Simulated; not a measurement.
# AuF₃H₆NPSi₂: a spread of methods and bases

Aim: run AuF₃H₆NPSi₂ under a spread of inputs, and see what each costs and gives.

Method: the settings change from run to run; program: unnamed code, Gaussian basis.

## (1) The molecule

The structure was relaxed beforehand with PBE0-D4 in a triple-zeta def2 set. Au takes a core potential in def2 sets; no spin-orbit term is included.

SMILES `F[P+](F)(F)[Au-][N]([SiH3])[SiH3]`, 14 atoms, charge 0, spin multiplicity 1.

Atoms are counted from 1 here; the program's logs count them from 0.

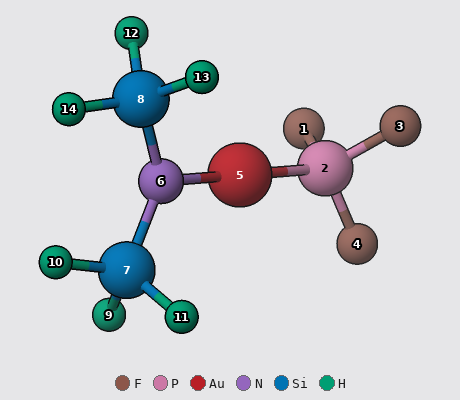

The structure; fluorine brown, phosphorus pink, gold red, nitrogen purple, silicon blue, hydrogen teal; atoms are numbered from 1 in the order of the file.

## (2) SVWN5/ANO-RCC-VTZP

Options: unrestricted orbitals, atoms shaken by 0.03 Å.

File in.yaml:

```yaml
crystal:
  periodic: [false, false, false]
  atoms:
    - {symbol: F, position_ang: [-3.633610, 2.059515, 0.576437]}
    - {symbol: P, position_ang: [-2.163299, 2.114027, 1.056176]}
    - {symbol: F, position_ang: [-2.373536, 2.229597, 2.548976]}
    - {symbol: F, position_ang: [-1.928515, 3.663618, 0.744733]}
    - {symbol: Au, position_ang: [-0.726885, 0.658280, 0.287947]}
    - {symbol: N, position_ang: [0.538895, -0.634001, -0.342080]}
    - {symbol: Si, position_ang: [1.794383, -0.046121, -1.421642]}
    - {symbol: Si, position_ang: [0.492156, -2.238041, 0.308646]}
    - {symbol: H, position_ang: [1.223697, 0.890661, -2.452968]}
    - {symbol: H, position_ang: [2.382360, -1.166391, -2.078647]}
    - {symbol: H, position_ang: [2.952067, 0.700123, -0.646081]}
    - {symbol: H, position_ang: [-0.873296, -2.680866, 0.305962]}
    - {symbol: H, position_ang: [0.980220, -2.313425, 1.644486]}
    - {symbol: H, position_ang: [1.258839, -3.078693, -0.589063]}
basis:
  gaussian: {orbitals: ANO-RCC-VTZP}
magnetization: {spin_polarized: true, initial_magnetization: 0}
hamiltonian: {xc: {name: SVWN5}}
output: {forces: true}
```

Run with:

```console
> dft run in.yaml --threads 4 --pin off --events-out ev --progress --plain --max-ram 41984MiB --backend cuda --devices 0, --max-vram 37GiB
```

What it wrote, cut to the lines that bear on the results:

```text
Functional definition: SVWN5
  name "SVWN5"
  cite "Dirac, Proc. Camb. Phil. Soc. 26, 376 (1930) doi:10.1017/S0305004100016108"
  cite "Slater, Phys. Rev. 81, 385 (1951) doi:10.1103/PhysRev.81.385"
  cite "Vosko, Wilk & Nusair, Can. J. Phys. 58, 1200 (1980) doi:10.1139/p80-159"
[...]
3154 factors; their error is unknown
[...]
mean field -551876.02879608 eV, -20281.0699832480 hartree, gradient 5.3e-5 eV, S^2 0.000000; 0 other end points of the search recorded, 0 dependent functions left out
[...]
reference -551876.02886989 eV, -20281.0699859607 hartree; 81, 81 occupied and 309, 309 virtual orbitals, 3154 factors
Total energy: -551876.02886989 eV, -20281.0699859607 hartree
Relativity: scalar
Atom 0 at    -3.633610     2.059515     0.576437 Å, force    -0.310704    -0.204568     0.023508 eV/Å
Atom 1 at    -2.163299     2.114027     1.056176 Å, force     0.972125     1.052494    -2.131344 eV/Å
Atom 2 at    -2.373536     2.229597     2.548976 Å, force    -0.274512    -0.057091     1.601376 eV/Å
Atom 3 at    -1.928515     3.663618     0.744733 Å, force     0.042002    -1.254518     0.175601 eV/Å
Atom 4 at    -0.726885     0.658280     0.287947 Å, force    -0.820233     0.855684     0.596462 eV/Å
Atom 5 at     0.538895    -0.634001    -0.342080 Å, force     0.907036    -0.034355    -0.673415 eV/Å
Atom 6 at     1.794383    -0.046121    -1.421642 Å, force    -0.226565     1.356140     1.480800 eV/Å
Atom 7 at     0.492156    -2.238041     0.308646 Å, force    -0.109947     1.090599    -0.974116 eV/Å
Atom 8 at     1.223697     0.890661    -2.452968 Å, force     0.062939    -0.050394     0.164552 eV/Å
Atom 9 at     2.382360    -1.166391    -2.078647 Å, force     0.549443    -1.136251    -0.636360 eV/Å
Atom 10 at     2.952067     0.700123    -0.646081 Å, force    -0.834450    -0.453167    -0.565092 eV/Å
Atom 11 at    -0.873296    -2.680866     0.305962 Å, force    -1.109145    -0.460374     0.076903 eV/Å
Atom 12 at     0.980220    -2.313425     1.644486 Å, force     0.575481    -0.131085     1.328182 eV/Å
Atom 13 at     1.258839    -3.078693    -0.589063 Å, force     0.576529    -0.573114    -0.467057 eV/Å
Dipole moment:    -0.299137     0.172059     0.192558 e Å
```

Wall time 8.5 s (1 × H100 (card shared with other runs) with 4 threads of AMD EPYC 7R13, shared host); peak host memory 1.3 GiB.

Largest force 2.568 eV/Å, dipole 1.90 D, ⟨S²⟩ 0.000.

## (3) BHLYP/def2-TZVPP

Options: D3(BJ) dispersion, relativity set to none.

File in.yaml:

```yaml
crystal:
  periodic: [false, false, false]
  atoms:
    - {symbol: F, position_ang: [-3.638346, 2.047717, 0.609046]}
    - {symbol: P, position_ang: [-2.169707, 2.148294, 1.077258]}
    - {symbol: F, position_ang: [-2.396817, 2.222480, 2.602947]}
    - {symbol: F, position_ang: [-1.901339, 3.638357, 0.775586]}
    - {symbol: Au, position_ang: [-0.735383, 0.695683, 0.327212]}
    - {symbol: N, position_ang: [0.571682, -0.634679, -0.370820]}
    - {symbol: Si, position_ang: [1.810843, -0.053917, -1.412632]}
    - {symbol: Si, position_ang: [0.488142, -2.231420, 0.262844]}
    - {symbol: H, position_ang: [1.254354, 0.875563, -2.436582]}
    - {symbol: H, position_ang: [2.457296, -1.202702, -2.106728]}
    - {symbol: H, position_ang: [2.878947, 0.700532, -0.692734]}
    - {symbol: H, position_ang: [-0.921112, -2.715352, 0.307454]}
    - {symbol: H, position_ang: [1.016597, -2.340150, 1.654653]}
    - {symbol: H, position_ang: [1.284834, -3.150396, -0.597515]}
basis:
  gaussian: {orbitals: def2-TZVPP}
hamiltonian: {xc: {name: BHLYP}, dispersion: d3bj, pseudopotentials: {relativity: none}}
```

The command is unchanged.

What it wrote:

```text
Functional definition: BHLYP
  name "BHLYP"
  cite "Becke, J. Chem. Phys. 98, 1372 (1993) doi:10.1063/1.464304"
  cite "Becke, Phys. Rev. A 38, 3098 (1988) doi:10.1103/PhysRevA.38.3098"
  cite "Lee, Yang & Parr, Phys. Rev. B 37, 785 (1988) doi:10.1103/PhysRevB.37.785"
  parameter a = 0.5
  exchange = (1 - a)*b88_x + a*exact_x
  correlation = lyp_c
2455 factors; their error is unknown
mean field evaluation 1: about -38468.9600 eV, gradient 7.3e1 eV
mean field evaluation 2: about -38437.1107 eV, gradient 1.4e2 eV
mean field evaluation 4: about -38478.2959 eV, gradient 7.8e0 eV
mean field evaluation 8: about -38478.3803 eV, gradient 1.9e-1 eV
mean field evaluation 16: about -38478.6431 eV, gradient 1.2e-4 eV
mean field -38478.64307723 eV, -1414.0640513272 hartree, gradient 6.7e-5 eV, S^2 0.000000; 0 other end points of the search recorded, 0 dependent functions left out
reference -38478.64330861 eV, -1414.0640598303 hartree; 51, 51 occupied and 339, 339 virtual orbitals, 2455 factors
Total energy: -38479.34848832 eV, -1414.0899747066 hartree
```

Run time: 1.9 s. Hardware: 1 × H100 (card shared with other runs) with 4 threads of AMD EPYC 7R13, shared host; peak host memory 0.91 GiB.

## (4) CAM-B3LYP/x2c-TZVPPall

Set apart from the defaults: atoms shaken by 0.08 Å, a point charge of 2.00 e beside it, D4 dispersion.

File in.yaml:

```yaml
crystal:
  periodic: [false, false, false]
  atoms:
    - {symbol: F, position_ang: [-3.693243, 2.164619, 0.570866]}
    - {symbol: P, position_ang: [-2.199845, 2.194782, 1.007827]}
    - {symbol: F, position_ang: [-2.343598, 2.201779, 2.668318]}
    - {symbol: F, position_ang: [-1.962550, 3.686095, 0.865534]}
    - {symbol: Au, position_ang: [-0.763922, 0.758538, 0.418302]}
    - {symbol: N, position_ang: [0.610394, -0.618046, -0.341037]}
    - {symbol: Si, position_ang: [1.792251, 0.028984, -1.377967]}
    - {symbol: Si, position_ang: [0.500896, -2.339555, 0.317757]}
    - {symbol: H, position_ang: [1.311564, 0.902312, -2.528067]}
    - {symbol: H, position_ang: [2.476505, -1.247774, -2.058958]}
    - {symbol: H, position_ang: [2.944390, 0.835593, -0.758476]}
    - {symbol: H, position_ang: [-0.911575, -2.656363, 0.412995]}
    - {symbol: H, position_ang: [1.177931, -2.325932, 1.737391]}
    - {symbol: H, position_ang: [1.338867, -3.060864, -0.720170]}
basis:
  gaussian: {orbitals: x2c-TZVPPall, point_charges: [{charge: 2.00, position_ang: [7.155, -0.029, -0.350]}]}
hamiltonian: {xc: {name: CAM-B3LYP}, dispersion: d4}
```

The command is unchanged.

What it wrote, cut to the lines that bear on the results:

```text
Functional definition: CAM-B3LYP
  name "CAM-B3LYP"
  cite "Yanai, Tew & Handy, Chem. Phys. Lett. 393, 51 (2004) doi:10.1016/j.cplett.2004.06.011"
  cite "Iikura, Tsuneda, Yanai & Hirao, J. Chem. Phys. 115, 3540 (2001) doi:10.1063/1.1383587"
  cite "Becke, Phys. Rev. A 38, 3098 (1988) doi:10.1103/PhysRevA.38.3098"
  cite "Lee, Yang & Parr, Phys. Rev. B 37, 785 (1988) doi:10.1103/PhysRevB.37.785"
  cite "Vosko, Wilk & Nusair, Can. J. Phys. 58, 1200 (1980) doi:10.1139/p80-159"
[...]
  # Exact exchange under (alpha + beta erf(omega r))/r, Becke's under what is left of 1/r.
[...]
2848 factors; their error is unknown
518 factors; integrals over basis functions are off by at most 1.3e-5 eV
[...]
mean field -552382.18018725 eV, -20299.6707037921 hartree, gradient 4.6e-5 eV, S^2 0.000000; 0 other end points of the search recorded, 0 dependent functions left out
reference -552382.18036228 eV, -20299.6707102243 hartree; 81, 81 occupied and 350, 350 virtual orbitals, 2848 factors
Total energy: -552382.58236696 eV, -20299.6854836235 hartree
Relativity: scalar
```

It took 3.1 s on 1 × H100 (card shared with other runs) with 4 threads of AMD EPYC 7R13, shared host; peak host memory 1 GiB.

## (5) BHLYP/x2c-TZVPPall

Set apart from the defaults: atoms shaken by 0.08 Å.

File in.yaml:

```yaml
crystal:
  periodic: [false, false, false]
  atoms:
    - {symbol: F, position_ang: [-3.671138, 2.154383, 0.593376]}
    - {symbol: P, position_ang: [-2.272369, 2.075132, 1.128631]}
    - {symbol: F, position_ang: [-2.365658, 2.105045, 2.654446]}
    - {symbol: F, position_ang: [-1.759176, 3.439827, 0.881141]}
    - {symbol: Au, position_ang: [-0.631490, 0.670236, 0.300618]}
    - {symbol: N, position_ang: [0.418601, -0.533571, -0.439727]}
    - {symbol: Si, position_ang: [1.824450, -0.126654, -1.449419]}
    - {symbol: Si, position_ang: [0.541808, -2.303495, 0.276974]}
    - {symbol: H, position_ang: [1.360502, 0.864132, -2.518929]}
    - {symbol: H, position_ang: [2.405204, -1.292956, -2.205454]}
    - {symbol: H, position_ang: [2.827391, 0.682264, -0.708531]}
    - {symbol: H, position_ang: [-0.946713, -2.659408, 0.374217]}
    - {symbol: H, position_ang: [1.089830, -2.344962, 1.563518]}
    - {symbol: H, position_ang: [1.365203, -3.139006, -0.608735]}
basis:
  gaussian: {orbitals: x2c-TZVPPall}
hamiltonian: {xc: {name: BHLYP}}
output: {forces: true}
```

The command is unchanged.

What it wrote, cut to the lines that bear on the results:

```text
Functional definition: BHLYP
  name "BHLYP"
  cite "Becke, J. Chem. Phys. 98, 1372 (1993) doi:10.1063/1.464304"
  cite "Becke, Phys. Rev. A 38, 3098 (1988) doi:10.1103/PhysRevA.38.3098"
  cite "Lee, Yang & Parr, Phys. Rev. B 37, 785 (1988) doi:10.1103/PhysRevB.37.785"
[...]
3049 factors; their error is unknown
[...]
mean field -552343.80798082 eV, -20298.2605512152 hartree, gradient 5.1e-5 eV, S^2 0.000000; 0 other end points of the search recorded, 0 dependent functions left out
[...]
reference -552343.80821754 eV, -20298.2605599147 hartree; 81, 81 occupied and 350, 350 virtual orbitals, 3049 factors
Total energy: -552343.80821754 eV, -20298.2605599147 hartree
Relativity: scalar
Atom 0 at    -3.671138     2.154383     0.593376 Å, force    -1.312761     0.160712     0.213178 eV/Å
Atom 1 at    -2.272369     2.075132     1.128631 Å, force     3.519360    -3.078173    -0.110187 eV/Å
[...]
Atom 4 at    -0.631490     0.670236     0.300618 Å, force    -6.248021     4.444701     3.118589 eV/Å
Atom 5 at     0.418601    -0.533571    -0.439727 Å, force     6.969086    -7.571343    -2.840982 eV/Å
Atom 6 at     1.824450    -0.126654    -1.449419 Å, force    -1.474451     1.013068    -0.384013 eV/Å
Atom 7 at     0.541808    -2.303495     0.276974 Å, force    -2.383799     2.909968    -2.153421 eV/Å
Atom 8 at     1.360502     0.864132    -2.518929 Å, force     0.246735    -0.624440     0.486924 eV/Å
Atom 9 at     2.405204    -1.292956    -2.205454 Å, force    -0.146125     0.332781     0.611644 eV/Å
Atom 10 at     2.827391     0.682264    -0.708531 Å, force     0.161629    -0.486941    -0.053202 eV/Å
Atom 11 at    -0.946713    -2.659408     0.374217 Å, force     1.134174    -0.257981    -0.081465 eV/Å
Atom 12 at     1.089830    -2.344962     1.563518 Å, force     0.672247    -0.032182     1.434144 eV/Å
Atom 13 at     1.365203    -3.139006    -0.608735 Å, force    -0.185160    -0.013976    -0.073529 eV/Å
Dipole moment:    -0.534229     0.218392     0.363325 e Å
```

Run time: 3.8 s. Hardware: 1 × H100 (card shared with other runs) with 4 threads of AMD EPYC 7R13, shared host; peak host memory 1.4 GiB.

Largest force 10.675 eV/Å, dipole 3.28 D.

## (6) revPBE0/def2-TZVPD

This run has multiplicity 3, a grid of angular degree 23.

File in.yaml:

```yaml
crystal:
  periodic: [false, false, false]
  atoms:
    - {symbol: F, position_ang: [-3.638346, 2.047717, 0.609046]}
    - {symbol: P, position_ang: [-2.169707, 2.148294, 1.077258]}
    - {symbol: F, position_ang: [-2.396817, 2.222480, 2.602947]}
    - {symbol: F, position_ang: [-1.901339, 3.638357, 0.775586]}
    - {symbol: Au, position_ang: [-0.735383, 0.695683, 0.327212]}
    - {symbol: N, position_ang: [0.571682, -0.634679, -0.370820]}
    - {symbol: Si, position_ang: [1.810843, -0.053917, -1.412632]}
    - {symbol: Si, position_ang: [0.488142, -2.231420, 0.262844]}
    - {symbol: H, position_ang: [1.254354, 0.875563, -2.436582]}
    - {symbol: H, position_ang: [2.457296, -1.202702, -2.106728]}
    - {symbol: H, position_ang: [2.878947, 0.700532, -0.692734]}
    - {symbol: H, position_ang: [-0.921112, -2.715352, 0.307454]}
    - {symbol: H, position_ang: [1.016597, -2.340150, 1.654653]}
    - {symbol: H, position_ang: [1.284834, -3.150396, -0.597515]}
basis:
  gaussian: {orbitals: def2-TZVPD, final_grid: {core_spheres: 8, valence_spheres: 7, degree: 23}}
magnetization: {spin_polarized: true, initial_magnetization: 2}
hamiltonian: {xc: {name: revPBE0}}
output: {forces: true}
```

The command is unchanged.

What it wrote, cut to the lines that bear on the results:

```text
Functional definition: revPBE0
  name "revPBE0"
  cite "Zhang & Yang, Phys. Rev. Lett. 80, 890 (1998) doi:10.1103/PhysRevLett.80.890"
  cite "Adamo & Barone, J. Chem. Phys. 110, 6158 (1999) doi:10.1063/1.478522"
  cite "Perdew, Burke & Ernzerhof, Phys. Rev. Lett. 77, 3865 (1996) doi:10.1103/PhysRevLett.77.3865"
[...]
2371 factors; their error is unknown
[...]
mean field -38473.33036732 eV, -1413.8688128391 hartree, gradient 6.4e-7 eV, S^2 2.009529; 8 other end points of the search recorded, 0 dependent functions left out
[...]
reference -38473.33045320 eV, -1413.8688159952 hartree; 52, 50 occupied and 331, 333 virtual orbitals, 2371 factors
Total energy: -38473.33045320 eV, -1413.8688159952 hartree
Atom 0 at    -3.638346     2.047717     0.609046 Å, force    -0.505826     0.209907    -0.484094 eV/Å
[...]
Atom 4 at    -0.735383     0.695683     0.327212 Å, force    -0.125362     0.057192     0.003042 eV/Å
Atom 5 at     0.571682    -0.634679    -0.370820 Å, force     0.207211     0.088864     0.322063 eV/Å
Atom 6 at     1.810843    -0.053917    -1.412632 Å, force     0.976947     0.849540    -1.500011 eV/Å
Atom 7 at     0.488142    -2.231420     0.262844 Å, force    -0.599141    -1.817490     0.534324 eV/Å
Atom 8 at     1.254354     0.875563    -2.436582 Å, force    -0.093708    -0.150352     0.131768 eV/Å
Atom 9 at     2.457296    -1.202702    -2.106728 Å, force     0.013665    -0.096715     0.073739 eV/Å
Atom 10 at     2.878947     0.700532    -0.692734 Å, force    -0.205862    -0.120966     0.314567 eV/Å
Atom 11 at    -0.921112    -2.715352     0.307454 Å, force     0.092578     0.171820    -0.112723 eV/Å
Atom 12 at     1.016597    -2.340150     1.654653 Å, force     0.093759     0.378713    -0.068345 eV/Å
Atom 13 at     1.284834    -3.150396    -0.597515 Å, force     0.098423     0.039968    -0.037343 eV/Å
Dipole moment:     0.599117    -0.527143    -0.261066 e Å
```

It took 11 s on 1 × H100 (card shared with other runs) with 4 threads of AMD EPYC 7R13, shared host; peak host memory 1.1 GiB.

Largest force 1.987 eV/Å, dipole 4.03 D, ⟨S²⟩ 2.010.

## (7) HSE06/def2-TZVPD

This run has charge -1, multiplicity 2, restricted open-shell orbitals, D3(BJ) dispersion.

Changes to in.yaml since step 6:

```diff
@@ -18,5 +18,6 @@
 basis:
-  gaussian: {orbitals: def2-TZVPD, final_grid: {core_spheres: 8, valence_spheres: 7, degree: 23}}
-magnetization: {spin_polarized: true, initial_magnetization: 2}
-hamiltonian: {xc: {name: revPBE0}}
+  gaussian: {orbitals: def2-TZVPD}
+total_charge: -1
+magnetization: {spin_polarized: false, initial_magnetization: 1}
+hamiltonian: {xc: {name: HSE06}, dispersion: d3bj}
 output: {forces: true}
```

The command is unchanged.

What it wrote, cut to the lines that bear on the results:

```text
Functional definition: HSE06
  name "HSE06"
  cite "Heyd, Scuseria & Ernzerhof, J. Chem. Phys. 118, 8207 (2003) doi:10.1063/1.1564060"
  cite "Krukau, Vydrov, Izmaylov & Scuseria, J. Chem. Phys. 125, 224106 (2006) doi:10.1063/1.2404663"
  cite "Heyd & Scuseria, J. Chem. Phys. 120, 7274 (2004) doi:10.1063/1.1668634"
  cite "Ernzerhof & Perdew, J. Chem. Phys. 109, 3313 (1998) doi:10.1063/1.476928"
  cite "Perdew, Burke & Ernzerhof, Phys. Rev. Lett. 77, 3865 (1996) doi:10.1103/PhysRevLett.77.3865"
  parent pbe
[...]
  # The whole range is PBE's own exchange, as in plane waves. The composition of these papers is wPBEh.
[...]
2371 factors; their error is unknown
207 factors; integrals over basis functions are off by at most 4.7e-6 eV
[...]
Atom 4 at    -0.735383     0.695683     0.327212 Å, force    -0.395817     0.485949     0.287462 eV/Å
Atom 5 at     0.571682    -0.634679    -0.370820 Å, force     0.869812    -0.909051    -0.469660 eV/Å
Atom 6 at     1.810843    -0.053917    -1.412632 Å, force    -0.890731     0.075270     0.563848 eV/Å
Atom 7 at     0.488142    -2.231420     0.262844 Å, force    -0.330556     0.976643    -0.138192 eV/Å
Atom 8 at     1.254354     0.875563    -2.436582 Å, force     0.130035    -0.028485    -0.118714 eV/Å
Atom 9 at     2.457296    -1.202702    -2.106728 Å, force     0.226117    -0.131238    -0.149962 eV/Å
Atom 10 at     2.878947     0.700532    -0.692734 Å, force     0.173230     0.026170    -0.041191 eV/Å
Atom 11 at    -0.921112    -2.715352     0.307454 Å, force     0.042162    -0.169874    -0.008141 eV/Å
Atom 12 at     1.016597    -2.340150     1.654653 Å, force     0.072445    -0.139174     0.084500 eV/Å
Atom 13 at     1.284834    -3.150396    -0.597515 Å, force     0.152806    -0.258881    -0.053979 eV/Å
Dipole moment:    -0.353624     0.360612     0.147792 e Å
```

Run time: 12 s. Hardware: 1 × H100 (card shared with other runs) with 4 threads of AMD EPYC 7R13, shared host; peak host memory 1.2 GiB.

Largest force 3.792 eV/Å.

## (8) wB97/x2c-TZVPPall

Changes to in.yaml since step 7:

```diff
@@ -18,6 +18,4 @@
 basis:
-  gaussian: {orbitals: def2-TZVPD}
-total_charge: -1
-magnetization: {spin_polarized: false, initial_magnetization: 1}
-hamiltonian: {xc: {name: HSE06}, dispersion: d3bj}
+  gaussian: {orbitals: x2c-TZVPPall}
+hamiltonian: {xc: {name: wB97}}
 output: {forces: true}
```

The command is unchanged.

What it wrote, cut to the lines that bear on the results:

```text
Functional definition: wB97
  name "wB97"
  cite "Chai & Head-Gordon, J. Chem. Phys. 128, 084106 (2008) doi:10.1063/1.2834918"
  cite "Becke, J. Chem. Phys. 107, 8554 (1997) doi:10.1063/1.475007"
[...]
  # The coefficients of nought are those of the uniform gas.
[...]
      + integral(e_c_pw_opposite_spin*poly(b97_u_opposite, 1, cos1, cos2, cos3, cos4))
2698 factors; their error is unknown
666 factors; integrals over basis functions are off by at most 2.4e-5 eV
[...]
mean field -552415.55736156 eV, -20300.8972923240 hartree, gradient 7.0e-5 eV, S^2 0.000000; 0 other end points of the search recorded, 0 dependent functions left out
[...]
reference -552415.55734597 eV, -20300.8972917511 hartree; 81, 81 occupied and 350, 350 virtual orbitals, 2698 factors
Total energy: -552415.55734597 eV, -20300.8972917511 hartree
Relativity: scalar
[...]
Atom 4 at    -0.735383     0.695683     0.327212 Å, force     0.008747    -0.031269    -0.028628 eV/Å
Atom 5 at     0.571682    -0.634679    -0.370820 Å, force    -0.018302     0.048095     0.046668 eV/Å
Atom 6 at     1.810843    -0.053917    -1.412632 Å, force     0.094844     0.004361    -0.085408 eV/Å
Atom 7 at     0.488142    -2.231420     0.262844 Å, force     0.015647    -0.126161     0.014510 eV/Å
Atom 8 at     1.254354     0.875563    -2.436582 Å, force     0.034453    -0.047676     0.057771 eV/Å
Atom 9 at     2.457296    -1.202702    -2.106728 Å, force    -0.028391     0.065128     0.033700 eV/Å
Atom 10 at     2.878947     0.700532    -0.692734 Å, force    -0.062518    -0.042288    -0.044315 eV/Å
Atom 11 at    -0.921112    -2.715352     0.307454 Å, force     0.078606     0.025502     0.003036 eV/Å
Atom 12 at     1.016597    -2.340150     1.654653 Å, force    -0.033134     0.004730    -0.080890 eV/Å
Atom 13 at     1.284834    -3.150396    -0.597515 Å, force    -0.042638     0.042426     0.050481 eV/Å
Dipole moment:    -0.540130     0.533528     0.265939 e Å
```

It took 4.6 s on 1 × H100 (card shared with other runs) with 4 threads of AMD EPYC 7R13, shared host; peak host memory 1.1 GiB.

Largest force 0.330 eV/Å, dipole 3.86 D.

(Continued in part 2 of 2.)
